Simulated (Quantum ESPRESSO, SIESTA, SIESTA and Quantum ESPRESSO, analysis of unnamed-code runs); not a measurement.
# Levels of V_Cl in NaCl (Fm-3m), rung by rung (SIESTA and Quantum ESPRESSO)

We place the charge-transition levels of V_Cl in NaCl (Fm-3m) with atom-centred orbitals, then repeat the energies at other levels of method to see what holds. Model: a cell of 54 host atoms with 1 Cl taken out.

Main program and level: SIESTA and Quantum ESPRESSO; SIESTA numerical-orbital DFT, PBEsol, DZP basis, PseudoDojo 0.4.1 potentials converted to PSML; charged supercells in a uniform background, point-charge correction with alignment at far sites.

## 1. Starting point

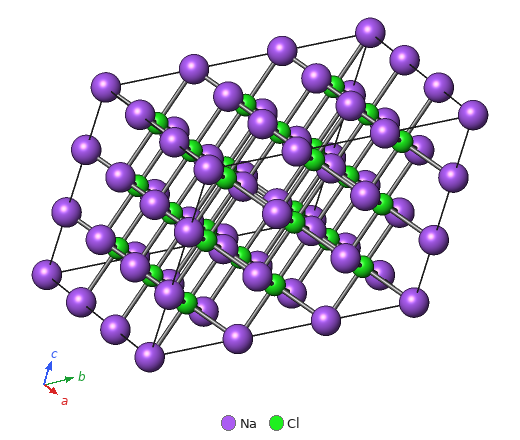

The starting structure, seen slightly off an axis (sodium purple, chlorine green). Bonds to atoms that aren't drawn are left out. Some periodic images of atoms are drawn too.

The cell holds 53 atoms: 27 Na and 26 Cl. Cell: a = 11.900 Å, b = 11.900 Å, c = 11.900 Å, α = 59.9°, β = 59.9°, γ = 59.9°. It derives from NaCl (space group Fm-3m). Nearest the centre at fractional (0.500, 0.500, 0.500): Na50 at 2.80 Å, Na34 at 2.80 Å, Na44 at 2.80 Å, Na32 at 2.80 Å, Na46 at 2.80 Å, Na28 at 2.80 Å, Cl31 at 3.96 Å, Cl43 at 3.96 Å.

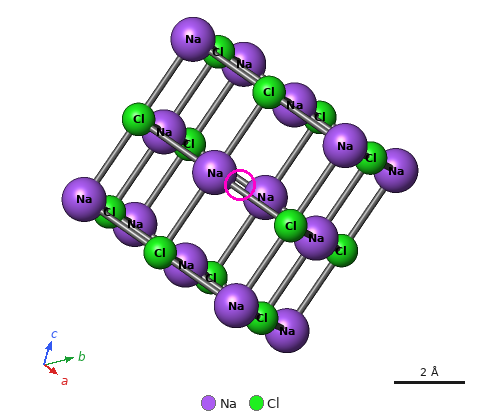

The atoms within 5 Å of the centre. A ring marks the centre wherever it is empty.

Structure file:

```
CELL_PARAMETERS angstrom
0.00647 8.41483 8.41483
8.41483 0.00647 8.41483
8.41483 8.41483 0.00647
ATOMIC_POSITIONS crystal
Na 0.00000 0.00000 0.00000
Cl 0.16667 0.16667 0.16667
Na 0.00000 0.00000 0.33333
Cl 0.16667 0.16667 0.50000
Na 0.00000 0.00000 0.66667
Cl 0.16667 0.16667 0.83333
Na 0.00000 0.33333 0.00000
Cl 0.16667 0.50000 0.16667
Na 0.00000 0.33333 0.33333
Cl 0.16667 0.50000 0.50000
Na 0.00000 0.33333 0.66667
Cl 0.16667 0.50000 0.83333
Na 0.00000 0.66667 0.00000
Cl 0.16667 0.83333 0.16667
Na 0.00000 0.66667 0.33333
Cl 0.16667 0.83333 0.50000
Na 0.00000 0.66667 0.66667
Cl 0.16667 0.83333 0.83333
Na 0.33333 0.00000 0.00000
Cl 0.50000 0.16667 0.16667
Na 0.33333 0.00000 0.33333
Cl 0.50000 0.16667 0.50000
Na 0.33333 0.00000 0.66667
Cl 0.50000 0.16667 0.83333
Na 0.33333 0.33333 0.00000
Cl 0.50000 0.50000 0.16667
Na 0.33333 0.33333 0.33333
Na 0.33333 0.33333 0.66667
Cl 0.50000 0.50000 0.83333
Na 0.33333 0.66667 0.00000
Cl 0.50000 0.83333 0.16667
Na 0.33333 0.66667 0.33333
Cl 0.50000 0.83333 0.50000
Na 0.33333 0.66667 0.66667
Cl 0.50000 0.83333 0.83333
Na 0.66667 0.00000 0.00000
Cl 0.83333 0.16667 0.16667
Na 0.66667 0.00000 0.33333
Cl 0.83333 0.16667 0.50000
Na 0.66667 0.00000 0.66667
Cl 0.83333 0.16667 0.83333
Na 0.66667 0.33333 0.00000
Cl 0.83333 0.50000 0.16667
Na 0.66667 0.33333 0.33333
Cl 0.83333 0.50000 0.50000
Na 0.66667 0.33333 0.66667
Cl 0.83333 0.50000 0.83333
Na 0.66667 0.66667 0.00000
Cl 0.83333 0.83333 0.16667
Na 0.66667 0.66667 0.33333
Cl 0.83333 0.83333 0.50000
Na 0.66667 0.66667 0.66667
Cl 0.83333 0.83333 0.83333
```

Known beforehand: the electronic dielectric constant, 2.57, and the static one, 5.87, from a response run on this crystal (DFPT, PBEsol, Quantum ESPRESSO) at that run's own cell.

The cell's shortest repeat is 11.9 Å.

The primitive cell was relaxed at this level beforehand, to 44.09 Å³.

The defect-free supercell was relaxed beforehand, from displaced atoms: they ended at most 0.01 Å from the sites they started about, so the symmetric structure holds.

## 2. Band edges

Levels are counted from the valence top, which comes from the unit cell, dense mesh; the energy of the host comes from the defect-free supercell at the defects' own k-points, so that the host's part of the sampling error cancels.

File host.fdf:

```
SystemName                      NaCl
SystemLabel                     host
NumberOfSpecies                 2
NumberOfAtoms                   2
%block ChemicalSpeciesLabel
  1   11 Na
  2   17 Cl
%endblock ChemicalSpeciesLabel
LatticeConstant                 1.0 Ang
%block LatticeVectors
     0.002156000     2.804943000     2.804943000
     2.804943000     0.002156000     2.804943000
     2.804943000     2.804943000     0.002156000
%endblock LatticeVectors
AtomicCoordinatesFormat         Fractional
%block AtomicCoordinatesAndAtomicSpecies
     0.000000000     0.000000000     0.000000000  1
     0.500000000     0.500000000     0.500000000  2
%endblock AtomicCoordinatesAndAtomicSpecies
%block kgrid.MonkhorstPack
   10   0   0  0.00
    0  10   0  0.00
    0   0  10  0.00
%endblock kgrid.MonkhorstPack
XC.Functional                   GGA
XC.Authors                      PBEsol
PAO.BasisSize                   DZP
PAO.EnergyShift                 0.005 Ry
Mesh.Cutoff                     300 Ry
OccupationFunction              FD
ElectronicTemperature           0.01 eV
MaxSCFIterations                150
SCF.MustConverge                true
SCF.Mixer.Method                Pulay
SCF.Mixer.Weight                0.2
SCF.Mixer.History               10
SCF.DM.Tolerance                1.0e-4
SCF.H.Tolerance                 1.0e-3 eV
WriteForces                     true
Charge.Mulliken                 end
```

On the command line:

```
> OMP_NUM_THREADS=1 siesta host.fdf > host.out
```

What it wrote:

```text
Version         : 5.4.2

                           ***********************
                           *  WELCOME TO SIESTA  *
                           ***********************

[...]
reinit: Reading from file host.fdf

reinit: -----------------------------------------------------------------------
reinit: System Name: NaCl
reinit: -----------------------------------------------------------------------
reinit: System Label: host
reinit: -----------------------------------------------------------------------

initatom: Reading input for the pseudopotentials and atomic orbitals ----------
Species number:   1 Atomic number:   11 Label: Na
Species number:   2 Atomic number:   17 Label: Cl

[... pseudopotential checks and orbital generation ...]

prinput: Basis input

PAO.BasisType split

%block ChemicalSpeciesLabel
    1   11 Na                      # Species index, atomic number, species label
    2   17 Cl                      # Species index, atomic number, species label
%endblock ChemicalSpeciesLabel

%block PAO.Basis                 # Define Basis set
# WARNING: This information might be incomplete!
[...]
(Free)E + p*V (eV/cell)    -1689.9382
Target enthalpy (eV/cell)    -1689.9509
[...]
siesta: Final energy (eV):
siesta:  Band Struct. =    -381.369569
siesta:       Kinetic =     906.705212
siesta:       Hartree =     556.093853
siesta:         Exch. =    -284.136537
siesta:         Corr. =     -21.399691
siesta:   Exch.-corr. =    -305.536228
siesta:  Ion-electron =   -2052.274634
siesta:       Ion-ion =    -794.939146
siesta:         Total =   -1689.950942
siesta:         Fermi =      -7.664162
[...]
siesta: Stress tensor (static) (eV/Ang**3):
siesta:    -0.000289   -0.000182   -0.000182
siesta:    -0.000182   -0.000289   -0.000182
siesta:    -0.000182   -0.000182   -0.000289
[...]
siesta: Cell volume =         44.086041 Ang**3
[...]
siesta: Pressure (static):
siesta:                Solid            Molecule  Units
siesta:           0.00000314          0.00000314  Ry/Bohr**3
siesta:           0.00028870          0.00028870  eV/Ang**3
siesta:           0.46255386          0.46255386  kBar
[...]
mulliken: Qtot =       16.000

Mulliken Atomic Populations:
Atom #   charge [q] valence [e]  Species
     1     0.310334    8.689666  Na
     2    -0.310334    7.310334  Cl
 Total     0.000000

Job completed
```

Elapsed: 9.4 s, on 1 MPI rank of Arm Neoverse V1, shared host; peak memory 0.19 GiB.

The gap at this level is 5.10 eV.

Test of the sampling: at one point at (¼, ¼, ¼) the host's energy lies 4 meV an atom above its value on the primitive cell's dense mesh, close enough for the relaxations.

(Continued in part 2 of 5.)

[Logs are printed without paths, hosts, clocks, repeated set-up lines and the standing remarks that a program may print on its own settings, such as how far it seeks lower states.]

[Hosts, paths, dates, database ids (printed as entryN), source tags and the programs' standing remarks are cut or masked in the printed files.]

[For some hosts the program warned that the k-mesh of the response run may be too coarse for force constants and the static dielectric constant; such warnings are not shown here.]

[Charge tables in the logs are Mulliken or Hirshfeld populations, whose sizes and signs can differ; where basis functions stand at a vacancy, SIESTA counts their charge against the missing atom's valence.]

[In relaxation paths of CP2K, step 0 can be the structure after the first move, since the trajectory file begins there, and the last row can be the final structure solved once more.]

[This study's Quantum ESPRESSO runs used version 7.5.]
